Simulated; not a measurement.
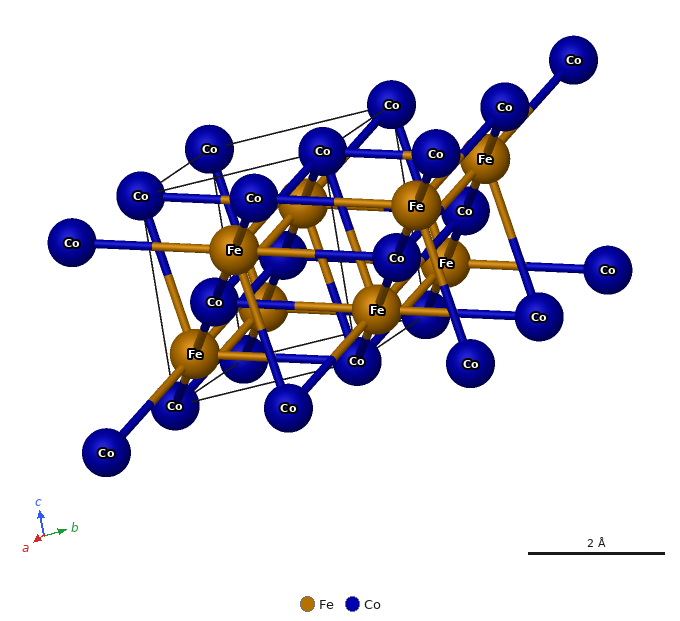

The structure (ball-and-stick view of the reduced cell, repeated 2 × 2 × 1, seen slightly off an axis). Near neighbours in the crystal (not all of them lie inside the picture): Fe has 8 Co at 2.47 Å; Co has 8 Fe at 2.47 Å.

Single-point calculation of FeCo

System: FeCo (4 atoms in the cell).
Method: DFT PBE, scalar-relativistic, plane waves, PAW, spin-polarised.

The structure derives from an entry of the Crystallography Open Database. It belongs to a series of runs on one base structure; here: antiferromagnetic, doubled cell, propagation vector (1/2, 1/2, 1/2). Figures and captions count atoms from 1; the log counts them from 0 in places.

## Input
```yaml
crystal:
  lattice:
    - [2.8569993142, 0.0, 2.8569993142]
    - [0.0, 2.8569993142, 2.8569993142]
    - [0.0, 0.0, 5.7139986284]
  atoms:
    - { symbol: Fe, position: [0.5, 0.5, 0.75], spin: 2.5 }
    - { symbol: Co, position: [0.0, 0.0, 0.0], spin: 1.5 }
    - { symbol: Fe, position: [0.5, 0.5, 0.25], spin: -2.5 }
    - { symbol: Co, position: [0.0, 0.0, 0.5], spin: -1.5 }
basis:
  ecutwfc: 420
  ecutrho_ratio: 4
kpoints:
  mp_grid: { grid: [12, 12, 6] }
hamiltonian:
  xc: pbe
scf:
  occupations: { method: gaussian, width: 0.05 }
output:
  forces: true
  stress: true
  eigenvalues: true
  populations: true
magnetization:
  spin_polarized: true
```

Run as:
```bash
dft run input.yaml --threads 4 --pin off --max-ram 9216MiB --backend cpu --events-out ev --progress --plain --runs-dir out
```

## The program's output
```
Engine: dft, aarch64-unknown-linux-gnu
Pseudopotentials: kind: paw
Pseudopotential: Fe, paw, valence charge 16, recommended cutoff 420 eV (normal), Fe.paw
Pseudopotential: Co, paw, valence charge 17, recommended cutoff 420 eV (normal), Co.paw
Functional definition: PBE
  parameter kappa = 0.804
  parameter beta = 0.06672455060314922
  exchange = pbe_x(kappa = kappa, mu = beta*pi^2/3)
  correlation = pbe_c(beta = beta)
Crystal: 4 atoms, lattice volume = 46.640 Å³
Basis set: ecut = 420 eV, 941 PW (Γ), exchange–correlation on 60×60×80 points (8 copies of the dense FFT grid, shifted against one another)
Bands: 45, of which v1, the nominal top of the filled ones, is band 33 counted from 1 (32 counted from 0)
Symmetry: 24 space group operations
Space group: F-43m (ITA 216), of the structure as read, at distance tolerance 3.6e-5 Å
Magnetic group: BNS 216.77 (UNI 1579), of the structure as read, at distance tolerance 3.6e-5 Å
k-points: 44 of 864 (time reversal used)
Non-local potential: Fe, projectors of the file, l = 0: 3, l = 1: 2, l = 2: 3, l = 3: 1
Non-local potential: Co, projectors of the file, l = 0: 3, l = 1: 2, l = 2: 3, l = 3: 1
PAW form: soft (Blöchl's): semilocal exchange-correlation on the pseudo side does not see the compensation charge
PAW one-centre angular grid: Fe, 590 points (default); XC on 64 Gauss nodes
PAW one-centre angular grid: Co, 590 points (default); XC on 64 Gauss nodes
Initial density: superposition of atomic densities (chi_scale 0.1, normalization cell)
Starting moments: Σ|m| = 8 μB on 4 of 4 sites
Starting magnetic order: antiferromagnet; a translation exchanges its spin sublattices: spin-degenerate at every k-point
Initial wavefunctions: pseudopotential atomic-orbital guess
Functional: x = pbe(κ = 0.804, μ = 0.2195149727645171), c = pbe(β = 0.06672455060314922)
SCF iter   1: F=—  HF=-19211.808204 eV  |F-HF|=—  |Δ(HF+E_count)|=         —  Δρ=7.76e-2 (↑7.76e-2 ↓7.76e-2)  dr2=4.03e0  dr2_m=1.08e0  M=0.000 μB ∫|m|=7.419 μB  β_m=0.30  ethr=3.10e-3  ⟨swp⟩=5.1  Hψ=6528  notcnv=0  defer=14
Mixer restart at iter 1: flushing history
preconditioner: auto → Kerker (q_TF=auto, 2.891 Å⁻¹)  [metal: Δε(μ)=0.013 eV  Ē_g=7.572 eV  σ=0.050 eV  W_gap=0.15  n_scr=14 (ndim 8)  ℏωp=31.7 eV  f_vac=0.000  D(μ)=3.18/eV (n_scr^D=26)]
spin=Collinear: Kerker preconditioning applied to the charge; magnetization (m = ρ↑ − ρ↓) channel mixes plain (no charge-response kernel on spin).
SCF iter   2: F=—  HF=-19210.628022 eV  |F-HF|=—  |Δ(HF+E_count)|=    1.18e0  Δρ=5.19e-2 (↑5.19e-2 ↓5.19e-2)  dr2=5.15e-1  dr2_m=9.94e-1  M=0.000 μB ∫|m|=7.610 μB  β_m=0.47  ethr=3.10e-3  ⟨swp⟩=2.4  Hψ=3165  notcnv=0  defer=233
SCF iter   3: F=—  HF=-19211.886310 eV  |F-HF|=—  |Δ(HF+E_count)|=    1.26e0  Δρ=3.42e-2 (↑3.42e-2 ↓3.42e-2)  dr2=6.55e-2  dr2_m=4.81e-1  M=0.000 μB ∫|m|=7.484 μB  β_m=0.73  ethr=7.80e-4  ⟨swp⟩=2.1  Hψ=2765  notcnv=0  defer=233
SCF iter   4: F=—  HF=-19212.651053 eV  |F-HF|=—  |Δ(HF+E_count)|=   7.65e-1  Δρ=2.25e-2 (↑2.25e-2 ↓2.25e-2)  dr2=3.68e-1  dr2_m=1.07e-1  M=0.000 μB ∫|m|=7.123 μB  β_m=0.87  ethr=9.92e-5  ⟨swp⟩=3.0  Hψ=4062  notcnv=0  defer=228
SCF iter   5: F=—  HF=-19212.660922 eV  |F-HF|=—  |Δ(HF+E_count)|=   9.87e-3  Δρ=2.56e-2 (↑2.56e-2 ↓2.56e-2)  dr2=6.09e-1  dr2_m=3.88e-2  M=0.000 μB ∫|m|=6.832 μB  β_m=0.71  ethr=9.92e-5  ⟨swp⟩=3.0  Hψ=4244  notcnv=0  defer=230
SCF iter   6: F=—  HF=-19212.611713 eV  |F-HF|=—  |Δ(HF+E_count)|=   4.92e-2  Δρ=1.24e-2 (↑1.24e-2 ↓1.24e-2)  dr2=1.31e-1  dr2_m=1.37e-2  M=0.000 μB ∫|m|=6.647 μB  β_m=0.86  ethr=9.92e-5  ⟨swp⟩=3.0  Hψ=4058  notcnv=0  defer=230
SCF iter   7: F=—  HF=-19212.614424 eV  |F-HF|=—  |Δ(HF+E_count)|=   2.71e-3  Δρ=3.93e-3 (↑3.93e-3 ↓3.93e-3)  dr2=8.23e-3  dr2_m=4.98e-3  M=0.000 μB ∫|m|=6.530 μB  β_m=0.92  ethr=9.92e-5  ⟨swp⟩=2.1  Hψ=3937  notcnv=0  defer=228
SCF iter   8: F=—  HF=-19212.614833 eV  |F-HF|=—  |Δ(HF+E_count)|=   4.09e-4  Δρ=3.81e-3 (↑3.81e-3 ↓3.81e-3)  dr2=8.17e-3  dr2_m=3.22e-3  M=0.000 μB ∫|m|=6.476 μB  β_m=0.96  ethr=1.25e-5  ⟨swp⟩=2.0  Hψ=3044  notcnv=0  defer=228
SCF iter   9: F=—  HF=-19212.617406 eV  |F-HF|=—  |Δ(HF+E_count)|=   2.57e-3  Δρ=2.55e-3 (↑2.55e-3 ↓2.55e-3)  dr2=2.55e-3  dr2_m=1.96e-3  M=0.000 μB ∫|m|=6.338 μB  β_m=0.64  ethr=1.24e-5  ⟨swp⟩=2.0  Hψ=2911  notcnv=0  defer=228
SCF iter  10: F=—  HF=-19212.616808 eV  |F-HF|=—  |Δ(HF+E_count)|=   5.98e-4  Δρ=9.84e-4 (↑9.84e-4 ↓9.84e-4)  dr2=7.73e-4  dr2_m=1.96e-4  M=0.000 μB ∫|m|=6.200 μB  β_m=0.99  ethr=3.87e-6  ⟨swp⟩=2.0  Hψ=3051  notcnv=0  defer=228
SCF iter  11: F=—  HF=-19212.617213 eV  |F-HF|=—  |Δ(HF+E_count)|=   4.05e-4  Δρ=6.90e-4 (↑6.90e-4 ↓6.90e-4)  dr2=1.88e-4  dr2_m=1.38e-4  M=0.000 μB ∫|m|=6.122 μB  β_m=1.00  ethr=1.17e-6  ⟨swp⟩=2.0  Hψ=2684  notcnv=0  defer=228
SCF iter  12: F=—  HF=-19212.617244 eV  |F-HF|=—  |Δ(HF+E_count)|=   3.12e-5  Δρ=1.81e-4 (↑1.81e-4 ↓1.81e-4)  dr2=8.51e-6  dr2_m=1.11e-5  M=0.000 μB ∫|m|=6.042 μB  β_m=0.97  ethr=2.85e-7  ⟨swp⟩=2.3  Hψ=3435  notcnv=0  defer=228
SCF iter  13: F=—  HF=-19212.617251 eV  |F-HF|=—  |Δ(HF+E_count)|=   6.68e-6  Δρ=1.22e-4 (↑1.22e-4 ↓1.22e-4)  dr2=1.37e-5  dr2_m=1.92e-6  M=0.000 μB ∫|m|=6.010 μB  β_m=0.97  ethr=1.29e-8  ⟨swp⟩=2.1  Hψ=3466  notcnv=0  defer=228
SCF iter  14: F=—  HF=-19212.617250 eV  |F-HF|=—  |Δ(HF+E_count)|=   6.18e-7  Δρ=3.46e-5 (↑3.46e-5 ↓3.46e-5)  dr2=1.14e-6  dr2_m=1.21e-7  M=0.000 μB ∫|m|=6.008 μB  β_m=0.99  ethr=1.29e-8  ⟨swp⟩=2.0  Hψ=3366  notcnv=0  defer=228
SCF iter  15: F=—  HF=-19212.617250 eV  |F-HF|=—  |Δ(HF+E_count)|=   1.56e-7  Δρ=1.40e-5 (↑1.40e-5 ↓1.40e-5)  dr2=1.17e-7  dr2_m=4.98e-8  M=0.000 μB ∫|m|=6.008 μB  β_m=0.89  ethr=1.72e-9  ⟨swp⟩=2.0  Hψ=2651  notcnv=0  defer=228
SCF iter  16: F=—  HF=-19212.617250 eV  |F-HF|=—  |Δ(HF+E_count)|=   8.47e-9  Δρ=1.08e-5 (↑1.08e-5 ↓1.08e-5)  dr2=8.06e-10  dr2_m=4.97e-8  M=0.000 μB ∫|m|=6.008 μB  β_m=0.95  ethr=1.78e-10  ⟨swp⟩=2.0  Hψ=2731  notcnv=0  defer=228
SCF iter  17: F=—  HF=-19212.617250 eV  |F-HF|=—  |Δ(HF+E_count)|=   1.38e-8  Δρ=3.87e-6 (↑3.87e-6 ↓3.87e-6)  dr2=6.18e-9  dr2_m=4.32e-9  M=0.000 μB ∫|m|=6.007 μB  β_m=0.97  ethr=1.22e-12  ⟨swp⟩=3.2  Hψ=4911  notcnv=0  defer=228
SCF iter  18: F=-19212.617250 eV  HF=-19212.617250 eV  |F-HF|=1.31e-9  |Δ(HF+E_count)|=   3.46e-9  Δρ=1.24e-6 (↑1.24e-6 ↓1.24e-6)  dr2=1.72e-9  dr2_m=1.30e-11  M=0.000 μB ∫|m|=6.007 μB  ethr=1.22e-12  ⟨swp⟩=6.4  Hψ=8948  notcnv=0
SCF 1 converged in 18 iterations: F = -19212.617250 eV  dr2 = 1.72e-9
  greatest PAW one-centre occupation: 1.002 electrons in one spin orbital (limit 2), on the Fe atom at site 2 (counted from 0), in its partial waves of l = 1
Initial density: read from a saved state, or passed on in memory by an earlier SCF of this step, an earlier step, the calling program or the single point that the run made first
Starting moments: Σ|m| = 8 μB on 4 of 4 sites; this step starts from the density that it was given
Initial wavefunctions: those read from a saved state, or passed on in memory by an earlier step or the calling program
the translation (0, 0, 0.5) carries every atom to within crystal.symmetry.tolerance of an atom of its element with the starting moment reversed, but both spin channels are solved: the run starts from a saved state that isn't shown to keep it, or this solve from the single point that its walk made first
iter 1 solved again at ethr=2.61e-12 eV; its pass at ethr=1.52e-6 eV (dr2=1.72e-9 eV) is discarded
SCF iter   1: F=—  HF=-19212.617250 eV  |F-HF|=—  |Δ(HF+E_count)|=         —  Δρ=1.24e-6 (↑1.24e-6 ↓1.24e-6)  dr2=1.72e-9  dr2_m=1.29e-11  M=0.000 μB ∫|m|=6.007 μB  ethr=2.61e-12  ⟨swp⟩=1.0  Hψ=16058  notcnv=0
preconditioner: auto → Kerker (q_TF=auto, 2.891 Å⁻¹)  [metal: Δε(μ)=0.013 eV  Ē_g=7.835 eV  σ=0.050 eV  W_gap=0.14  n_scr=14 (ndim 8)  ℏωp=31.7 eV  f_vac=0.000  D(μ)=2.08/eV (n_scr^D=14)]
spin=Collinear: Kerker preconditioning applied to the charge; magnetization (m = ρ↑ − ρ↓) channel mixes plain (no charge-response kernel on spin).
SCF iter   2: F=—  HF=-19212.598886 eV  |F-HF|=—  |Δ(HF+E_count)|=   1.84e-2  Δρ=5.06e-3 (↑5.06e-3 ↓5.06e-3)  dr2=2.36e-2  dr2_m=5.09e-3  M=0.000 μB ∫|m|=7.256 μB  ethr=1.52e-6  ⟨swp⟩=1.0  Hψ=16760  notcnv=0
SCF iter   3: F=—  HF=-19212.615040 eV  |F-HF|=—  |Δ(HF+E_count)|=   1.62e-2  Δρ=1.49e-3 (↑1.49e-3 ↓1.49e-3)  dr2=2.05e-3  dr2_m=3.89e-4  M=-0.000 μB ∫|m|=6.607 μB  ethr=1.52e-6  ⟨swp⟩=1.0  Hψ=10692  notcnv=0
SCF iter   4: F=—  HF=-19212.617069 eV  |F-HF|=—  |Δ(HF+E_count)|=   2.03e-3  Δρ=2.77e-4 (↑2.77e-4 ↓2.77e-4)  dr2=4.82e-5  dr2_m=2.09e-5  M=-0.000 μB ∫|m|=6.194 μB  ethr=1.52e-6  ⟨swp⟩=1.0  Hψ=8808  notcnv=0
an SCF towards Hund's moment on open shells that bore less, with the run's symmetry operations kept and the antiferromagnet's anti-translation given up, reached no lower state that the run goes on to. This is no proof of a minimum
SCF converged after 18 iterations
Magnetization: 0.0000 μB (33.0000 up, 33.0000 down)
Absolute magnetization: 6.0844 μB (∫|ρ↑−ρ↓|, with the PAW one-centre terms)
Spin contamination: 3.6049 ħ² per cell (⟨S²⟩ above its minimum at these occupations)
Per-site moments (μB) at R_I (Å): [(2.839581944426778, 1.0206215186854164), (6.600219875909761e-5, 1.0206215186854166), (-2.839581944426778, 1.0206215186854166), (-6.60021987590977e-5, 1.0206215186854164)]
Free energy (F): -19212.617250 eV
Harris-Foulkes:  -19212.617250 eV  (|F-HF|=1.31e-9)
Internal energy: -19212.614644 eV  (E = F + TS)
E sigma→0 (E₀):  -19212.615947 eV
Entropy (-TS):   -0.002606 eV (-0.651 meV/atom)
Fermi energy:    17.792267 eV
--- Per-component energies (eV) ---
  E_band       = -976.427192
  E_kinetic    = 1600.970507
  E_local      = -10071.056689  (includes V_loc(G=0)·N_el)
  E_nonlocal   = 1349.613069
  E_hartree    = 4216.104582
  E_xc         = -551.546441
  E_vxc        = -710.945498  (∫ρ·V_xc dr)
  E_paw        = -5764.240503  (= ΣΔE_a)
  E_vpaw       = -1577.224194  (= ΣTr[D̂ρ^β])
  E_aug_tail   = 0.001531  (compensation charges beyond the density's cutoff)
  E_ewald      = -9992.460700
  E_smearing   = -0.002606  (= −TS)
  E_closure    = -0.000000  (closes the sum)
  Σ components = -19212.617250   (vs F -19212.617250, Δ=0.00e0)
--- Forces (eV/Å), atoms counted from 1 ---
  atom   1  Fe     0.00000000    -0.00000000    -0.00000000
  atom   2  Co    -0.00000000     0.00000000    -0.00000000
  atom   3  Fe     0.00000000    -0.00000000     0.00000000
  atom   4  Co    -0.00000000     0.00000000     0.00000000
  max |Σ_I F_I| component: 1.21e-20 eV/Å
--- Stress (GPa, compression-positive) ---
       -7.650886      -0.000000       0.000000
       -0.000000      -7.650886      -0.000000
        0.000000      -0.000000      -7.650886
  P = ⅓ Tr σ = -7.6509 GPa (-76.509 kbar)
--- Band table (eV; the first three rows and the last of 88) ---
  k-point 0 ↑: bands = ["-76.9869", "-76.9782", "-71.1982", "-67.9211", "-40.2860", "-40.2860", "-40.2860", "-40.2569", "-40.2569", "-40.2569", "-37.2252", "-37.2252", "-37.2252", "-34.0227", "-34.0227", "-34.0227", "9.0803", "13.3883", "13.3883", "14.2789", "14.2789", "14.2789", "15.0653", "15.0653", "15.0653", "16.2841", "16.2841", "16.2841", "16.5435", "16.5435", "17.6668", "17.6668", "18.4455", "18.4455", "18.4455", "18.8795", "18.8795", "25.9165", "25.9165", "25.9165", "26.1068", "26.1068", "26.1068", "27.1038", "27.1038"]
  k-point 1 ↑: bands = ["-76.9863", "-76.9786", "-71.1982", "-67.9211", "-40.2851", "-40.2842", "-40.2842", "-40.2590", "-40.2590", "-40.2578", "-37.2255", "-37.2249", "-37.2249", "-34.0232", "-34.0227", "-34.0227", "9.4980", "13.5230", "13.5230", "14.1434", "14.2967", "14.2967", "14.9657", "15.1182", "15.1182", "16.1720", "16.1720", "16.4533", "16.5745", "16.5745", "17.5943", "17.5943", "17.8119", "18.3940", "18.3940", "18.8084", "18.8084", "22.6175", "24.7769", "24.7769", "26.4551", "26.4551", "26.5746", "27.1023", "27.9291"]
  k-point 2 ↑: bands = ["-76.9846", "-76.9802", "-71.1982", "-67.9212", "-40.2807", "-40.2792", "-40.2792", "-40.2646", "-40.2646", "-40.2624", "-37.2261", "-37.2244", "-37.2244", "-34.0242", "-34.0226", "-34.0226", "10.6764", "13.8308", "13.8308", "13.8513", "14.3772", "14.3772", "14.4439", "15.2144", "15.2144", "15.8532", "15.8532", "16.4700", "16.7002", "16.7002", "17.0170", "17.3882", "17.3882", "18.2500", "18.2500", "18.7153", "18.7153", "20.0871", "24.2816", "24.2816", "25.4100", "25.4100", "26.3868", "27.0363", "30.3465"]
  k-point 43 ↓: bands = ["-76.9822", "-76.9822", "-71.1983", "-67.9212", "-40.2949", "-40.2931", "-40.2730", "-40.2729", "-40.2493", "-40.2493", "-37.2260", "-37.2260", "-37.2233", "-34.0235", "-34.0235", "-34.0222", "13.0556", "13.2101", "13.2101", "13.5475", "14.4853", "14.6030", "15.1687", "15.1687", "15.8171", "15.8171", "15.9477", "16.2846", "16.3478", "16.9021", "16.9021", "17.2200", "17.6242", "18.2624", "18.2624", "18.7338", "18.7338", "18.7538", "19.0972", "19.3910", "27.8725", "27.8725", "27.9569", "28.1866", "34.7889"]
--- Löwdin populations: 4 sites ---
  site symbol       q [e]    m [muB]
     0     Fe     15.6632     2.9239
     1     Co     16.8702     0.0001
     2     Fe     15.6632    -2.9239
     3     Co     16.8702    -0.0001
  spilling = 0.014137 (of n_electrons = 66.000000)
```

## File populations.tsv
```
# site	symbol	l	j	q_up	q_dn
# orbitals = lowdin
# n_electrons = 66.000000
# spilling = 0.014137
0	Fe	0_3S	-	0.993810	0.994248
0	Fe	0_4S	-	0.519282	0.465827
0	Fe	1_3P	-	2.998542	2.998520
0	Fe	2_3D	-	4.781940	1.911074
1	Co	0_3S	-	0.994020	0.994020
1	Co	0_4S	-	0.462680	0.462679
1	Co	1_3P	-	2.998663	2.998663
1	Co	2_3D	-	3.979789	3.979724
2	Fe	0_3S	-	0.994248	0.993810
2	Fe	0_4S	-	0.465827	0.519282
2	Fe	1_3P	-	2.998520	2.998542
2	Fe	2_3D	-	1.911074	4.781940
3	Co	0_3S	-	0.994020	0.994020
3	Co	0_4S	-	0.462679	0.462680
3	Co	1_3P	-	2.998663	2.998663
3	Co	2_3D	-	3.979724	3.979789
```

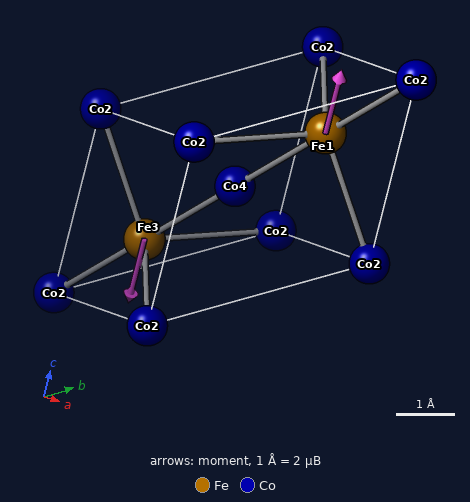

Magnetic moments of the sites as pink arrows (ball-and-stick view of the reduced cell, seen slightly off an axis; atoms are numbered from 1 in the order of the input); small moments hardly show. The run is collinear, so the axis drawn is arbitrary. Site moments: Fe1 (2.84 μB); Fe3 (−2.84 μB). They are counted near the atoms and needn't add up to the moment of the cell.

## Summary

- outcome: converged
- space group (tolerance 0.01 Å): Pm-3m (221)
- electrons treated: 66
- free energy: −19212.6173 eV
- Fermi energy: 17.792 eV
- gap on the k-point mesh: none (metallic)
- net moment of the cell: 0.00 μB
- integrated absolute moment: 6.08 μB
- pressure: −7.65 GPa
- largest force (length of the vector): under 0.001 eV/Å
- hardware: 4 threads of Arm Neoverse V1, 24 GiB of memory available, shared host
- wall time: 23 s (CPU time 88 s)
- peak memory: 0.85 GiB

## Notes

The cell is under a tension of 7.7 GPa at this level, so it is not at its equilibrium volume.
